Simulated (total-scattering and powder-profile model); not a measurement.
# Ca₃Cu₂Cl₂O₄: how vibrations blur the distances

Ca₃Cu₂Cl₂O₄ (space group I4/mmm, No. 139); a = 3.877 Å and c = 21.676 Å (computed by DFT). G(r) was computed for X-rays from the same positions with three strengths of thermal motion, and cut at Q = 24 Å⁻¹.

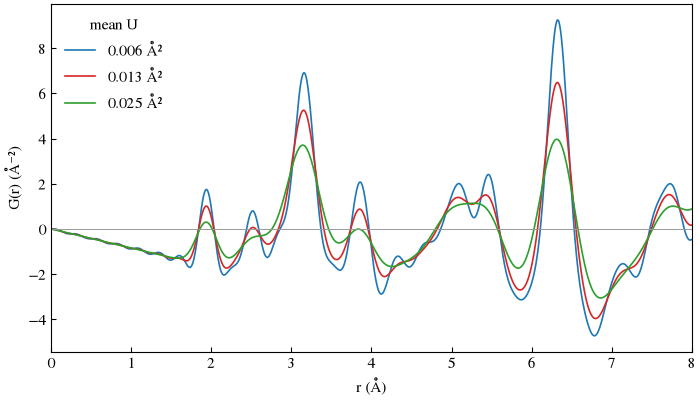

The highest peak shown, at 6.33 Å, sinks from 9.3 to 4.0 Å⁻² as the mean square displacement of the atoms (along one direction) goes from 0.006 to 0.025 Å². A pair's distance spreads by the displacements of both atoms, so its peak has the variance Uᵢ + Uⱼ; the number of pairs, and with it the area, stays. The model lets near neighbours move partly together, which keeps the first peaks sharper than the far ones. The run says nothing on whether this crystal structure is the stable one.
